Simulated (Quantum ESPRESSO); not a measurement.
## Collinear magnetic orders of In2Ni3S2 with Quantum ESPRESSO

Wanted: the moments of In2Ni3S2 and the energy of each order that was tried.

Calculated with Quantum ESPRESSO 7.5; PBE; plane waves with GBRV 1.5 PBE potentials, no spin-orbit coupling.

## (1) Set-up

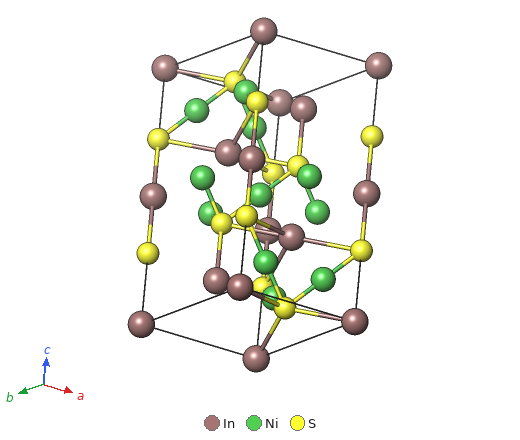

The starting structure, seen from a free direction (indium brown, nickel green, sulfur yellow). This picture shows the conventional cell, with its axes. Bonds to atoms that aren't drawn are left out. Some periodic images of atoms are drawn too.

The cell comes from Materials Project 2023-11-01, a database of computed structures, and need not be the stable phase.

## (2) Run 1, typed as ferro +++

The signs are those of the starting moments on the seeded atoms, the atoms that are given a moment.

pw.in

```
&CONTROL
  calculation = 'scf'
  prefix = 'pwscf'
  outdir = './tmp'
  pseudo_dir = './pseudo'
  disk_io = 'nowf'
/
&SYSTEM
  ibrav = 0
  celldm(1) = 8
  nat = 7
  ntyp = 3
  ecutwfc = 40
  ecutrho = 280
  nbnd = 60
  occupations = 'smearing'
  smearing = 'fd'
  degauss = 0.00367493
  nspin = 2
  starting_magnetization(1) = 0
  starting_magnetization(2) = 0.0556
  starting_magnetization(3) = 0
/
&ELECTRONS
  conv_thr = 1.4d-08
  electron_maxstep = 150
  mixing_beta = 0.3
/
ATOMIC_SPECIES
In    114.8180 in_pbe_v1.4.uspp.F.UPF
Ni     58.6934 ni_pbe_v1.4.uspp.F.UPF
S      32.0600 s_pbe_v1.4.uspp.F.UPF
CELL_PARAMETERS alat
   0.6351469175401    0.3667022438124    1.0615618032122
  -0.6351469175401    0.3667022438124    1.0615618032122
   0.0000000000000   -0.7334044876484    1.0615618032122
ATOMIC_POSITIONS crystal
In      0.5000000000    0.5000000000    0.5000000000
In      0.0000000000    0.0000000000    0.0000000000
Ni      0.5000000000    0.0000000000    0.0000000000
Ni      0.0000000000    0.5000000000    0.0000000000
Ni      0.0000000000    0.0000000000    0.5000000000
S       0.7230808100    0.7230808100    0.7230808100
S       0.2769191900    0.2769191900    0.2769191900
K_POINTS automatic
8 8 8 0 0 0
```

Launch:

```
$ OMP_NUM_THREADS=1 mpirun -n 4 pw.x -nk 4 -in pw.in > pw.out
```

Output:

```text
Program PWSCF v.7.5 starts

     Message from routine setup:
     using ibrav=0 with symmetry is DISCOURAGED, use correct ibrav instead

     K-points division:     npool     =       4
     Subspace diagonalization in iterative solution of the eigenvalue problem:

     G-vector sticks info
     --------------------
     sticks:   dense  smooth     PW     G-vecs:    dense   smooth      PW
     Sum        2041    1161    357                60111    26009    4351

     Using Slab Decomposition

     bravais-lattice index     =            0
     lattice parameter (alat)  =       8.0000  a.u.
     unit-cell volume          =     759.5463 (a.u.)^3
     number of atoms/cell      =            7
     number of atomic types    =            3
     number of electrons       =        92.00
     number of Kohn-Sham states=           60
     kinetic-energy cutoff     =      40.0000  Ry
     charge density cutoff     =     280.0000  Ry
     scf convergence threshold =      1.4E-08
     mixing beta               =       0.3000
     number of iterations used =            8  plain     mixing
     Exchange-correlation=  SLA  PW   PBX  PBC
                           (   1   4   3   4   0   0   0)

     celldm(1)=   8.000000  celldm(2)=   0.000000  celldm(3)=   0.000000
     celldm(4)=   0.000000  celldm(5)=   0.000000  celldm(6)=   0.000000

     crystal axes: (cart. coord. in units of alat)
               a(1) = (   0.635147   0.366702   1.061562 )
               a(2) = (  -0.635147   0.366702   1.061562 )
               a(3) = (   0.000000  -0.733404   1.061562 )

     reciprocal axes: (cart. coord. in units 2 pi/alat)
               b(1) = (  0.787219  0.454501  0.314003 )
               b(2) = ( -0.787219  0.454501  0.314003 )
               b(3) = (  0.000000 -0.909003  0.314003 )

     PseudoPot. # 1 for In read from file:
     in_pbe_v1.4.uspp.F.UPF
     Pseudo is Ultrasoft + core correction, Zval = 13.0
     Generated by new atomic code, or converted to UPF format
     Using radial grid of  889 points,  6 beta functions with:
                l(1) =   0
                l(2) =   0
                l(3) =   1
                l(4) =   1
                l(5) =   2
                l(6) =   2
     Q(r) pseudized with  6 coefficients,  rinner =    1.400   1.400   1.400
                                                       1.400   1.400

     PseudoPot. # 2 for Ni read from file:
     ni_pbe_v1.4.uspp.F.UPF
     Pseudo is Ultrasoft + core correction, Zval = 18.0
     Generated by new atomic code, or converted to UPF format
     Using radial grid of  865 points,  6 beta functions with:
                l(1) =   0
                l(2) =   0
                l(3) =   1
                l(4) =   1
                l(5) =   2
                l(6) =   2
     Q(r) pseudized with 10 coefficients,  rinner =    0.980   0.980   0.980
                                                       0.980   0.980

     PseudoPot. # 3 for S  read from file:
     s_pbe_v1.4.uspp.F.UPF
     Pseudo is Ultrasoft + core correction, Zval =  6.0
     Generated by new atomic code, or converted to UPF format
     Using radial grid of  907 points,  6 beta functions with:
                l(1) =   0
                l(2) =   0
                l(3) =   1
                l(4) =   1
                l(5) =   2
                l(6) =   2
     Q(r) pseudized with  8 coefficients,  rinner =    1.300   1.300   1.300
                                                       1.300   1.300

     atomic species   valence    mass     pseudopotential
     In               13.00   114.81800     In( 1.00)
     Ni               18.00    58.69340     Ni( 1.00)
     S                 6.00    32.06000     S ( 1.00)

     Starting magnetic structure
     atomic species   magnetization
     In              0.000
     Ni              0.056
     S               0.000

     12 Sym. Ops., with inversion, found

   Cartesian axes

     site n.     atom                  positions (alat units)
         1        In     tau(   1) = (   0.0000000  -0.0000000   1.5923427  )
         2        In     tau(   2) = (   0.0000000   0.0000000   0.0000000  )
         3        Ni     tau(   3) = (   0.3175735   0.1833511   0.5307809  )
         4        Ni     tau(   4) = (  -0.3175735   0.1833511   0.5307809  )
         5        Ni     tau(   5) = (   0.0000000  -0.3667022   0.5307809  )
         6        S      tau(   6) = (  -0.0000000  -0.0000000   2.3027849  )
         7        S      tau(   7) = (   0.0000000  -0.0000000   0.8819005  )

     number of k points=    65  Fermi-Dirac smearing, width (Ry)=  0.0037
                       cart. coord. in units 2pi/alat
        k(    1) = (   0.0000000   0.0000000   0.0000000), wk =   0.0019531
        k(    2) = (   0.0000000  -0.1136253   0.0392503), wk =   0.0117188
        k(    3) = (   0.0000000  -0.2272507   0.0785007), wk =   0.0117188
        k(    4) = (   0.0000000  -0.3408760   0.1177510), wk =   0.0117188
        k(    5) = (   0.0000000   0.4545014  -0.1570014), wk =   0.0058594
        [... 60 further k-points ...]

     Dense  grid:    60111 G-vectors     FFT dimensions: (  60,  60,  60)

     Smooth grid:    26009 G-vectors     FFT dimensions: (  45,  45,  45)

     Check: negative core charge=   -0.000006
     Generating pointlists ...
     new r_m :   0.2620 (alat units)  2.0960 (a.u.) for type    1
     new r_m :   0.2094 (alat units)  1.6754 (a.u.) for type    2
     new r_m :   0.2094 (alat units)  1.6754 (a.u.) for type    3

     Initial potential from superposition of free atoms

     starting charge      82.9999, renormalised to      92.0000
     Starting wfcs are   65 randomized atomic wfcs

     Self-consistent Calculation

     iteration #  1     ecut=    40.00 Ry     beta= 0.30
     Davidson diagonalization with overlap
     ethr =  1.00E-02,  avg # of iterations =  7.3

     total energy              =   -1289.98439148 Ry
     estimated scf accuracy    <     181.34424191 Ry

     total magnetization       =     0.31 Bohr mag/cell
     absolute magnetization    =     0.34 Bohr mag/cell

     iteration #  2     ecut=    40.00 Ry     beta= 0.30
     Davidson diagonalization with overlap
     ethr =  1.00E-02,  avg # of iterations =  4.1

     total energy              =   -1342.99100224 Ry
     estimated scf accuracy    <      72.56183858 Ry

     total magnetization       =     0.11 Bohr mag/cell
     absolute magnetization    =     0.15 Bohr mag/cell

     iteration #  3     ecut=    40.00 Ry     beta= 0.30
     Davidson diagonalization with overlap
     ethr =  1.00E-02,  avg # of iterations =  2.1

     total energy              =   -1342.33453641 Ry
     estimated scf accuracy    <      12.60566188 Ry

     total magnetization       =     0.05 Bohr mag/cell
     absolute magnetization    =     0.23 Bohr mag/cell

     [... further iterations left out ...]

     iteration # 14     ecut=    40.00 Ry     beta= 0.30
     Davidson diagonalization with overlap
     ethr =  2.78E-08,  avg # of iterations =  2.0

     total energy              =   -1345.18848710 Ry
     estimated scf accuracy    <       0.00000415 Ry

     total magnetization       =     0.01 Bohr mag/cell
     absolute magnetization    =     0.02 Bohr mag/cell

     iteration # 15     ecut=    40.00 Ry     beta= 0.30
     Davidson diagonalization with overlap
     ethr =  4.51E-09,  avg # of iterations =  2.0

     total energy              =   -1345.18849053 Ry
     estimated scf accuracy    <       0.00000324 Ry

     total magnetization       =     0.00 Bohr mag/cell
     absolute magnetization    =     0.00 Bohr mag/cell

     iteration # 16     ecut=    40.00 Ry     beta= 0.30
     Davidson diagonalization with overlap
     ethr =  3.52E-09,  avg # of iterations =  1.1

     total energy              =   -1345.18849111 Ry
     estimated scf accuracy    <       0.00000008 Ry

     total magnetization       =     0.00 Bohr mag/cell
     absolute magnetization    =     0.00 Bohr mag/cell

     iteration # 17     ecut=    40.00 Ry     beta= 0.30
     Davidson diagonalization with overlap
     ethr =  9.17E-11,  avg # of iterations =  4.1

     Magnetic moment per site  (integrated on atomic sphere of radius R)
     atom   1 (R=0.262)  charge= 10.6979  magn=  0.0000
     atom   2 (R=0.262)  charge= 10.6646  magn= -0.0000
     atom   3 (R=0.209)  charge= 15.9888  magn=  0.0001
     atom   4 (R=0.209)  charge= 15.9888  magn=  0.0001
     atom   5 (R=0.209)  charge= 15.9888  magn=  0.0001
     atom   6 (R=0.209)  charge=  3.3854  magn=  0.0001
     atom   7 (R=0.209)  charge=  3.3854  magn=  0.0001

     End of self-consistent calculation

     Number of k-points >= 100: set verbosity='high' to print the bands.

     the Fermi energy is    12.7280 ev

!    total energy              =   -1345.18849147 Ry
     estimated scf accuracy    <       0.00000001 Ry
     smearing contrib. (-TS)   =      -0.00196313 Ry
     internal energy E=F+TS    =   -1345.18652834 Ry

     The total energy is F=E-TS. E is the sum of the following terms:
     one-electron contribution =    -953.37556098 Ry
     hartree contribution      =     533.92481714 Ry
     xc contribution           =    -199.58319465 Ry
     ewald contribution        =    -726.15258985 Ry

     total magnetization       =     0.00 Bohr mag/cell
     absolute magnetization    =     0.00 Bohr mag/cell

     convergence has been achieved in  17 iterations

=------------------------------------------------------------------------------=
   JOB DONE.
=------------------------------------------------------------------------------=
```

Elapsed: 5 min, on 4 MPI ranks of Arm Neoverse V1, shared host; peak memory 0.93 GiB; 20 min of CPU time.

Spin moment in the atom's sphere by atom:

```csv
atom,spin moment in the atom's sphere (μB)
In1,0.0000
In2,0.0000
Ni3,0.0001
Ni4,0.0001
Ni5,0.0001
S6,0.0001
S7,0.0001
```

This step gave:

* smearing term TS: 0.02671 eV
* magnetization: 0 μB
* absolute magnetization: 0 μB
* final state: non-magnetic

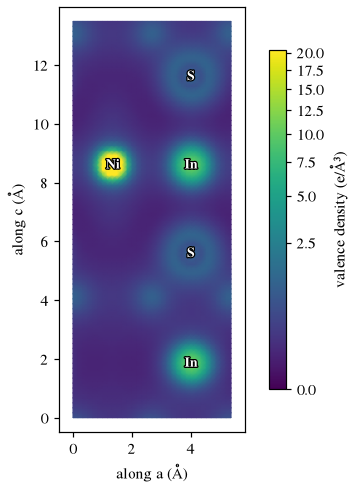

Valence density in the ac plane of the conventional cell at fractional y = 0.000, with atoms of In and Ni and S within 0.2 Å of it. It is the smooth field of the valence electrons, not physical close to the nuclei. The map starts off the cell's origin, so that atoms lie inside it. The colour scale is stretched toward low values.

(Part 1 of 2 ends here.)

[Logs and program files are shortened in this print: banners, set-up blocks, solver, clock and traceback lines can be left out without a mark of their own.]

[Logs are printed without paths, hosts, clocks, repeated set-up lines and the standing remarks that a program may print on its own settings, such as how far it seeks lower states.]

[Hosts, paths, dates, database ids (printed as entryN), source tags and the programs' standing remarks are cut or masked in the printed files.]

[Where a cell is said to come from a database of computed structures, the database is the Materials Project.]
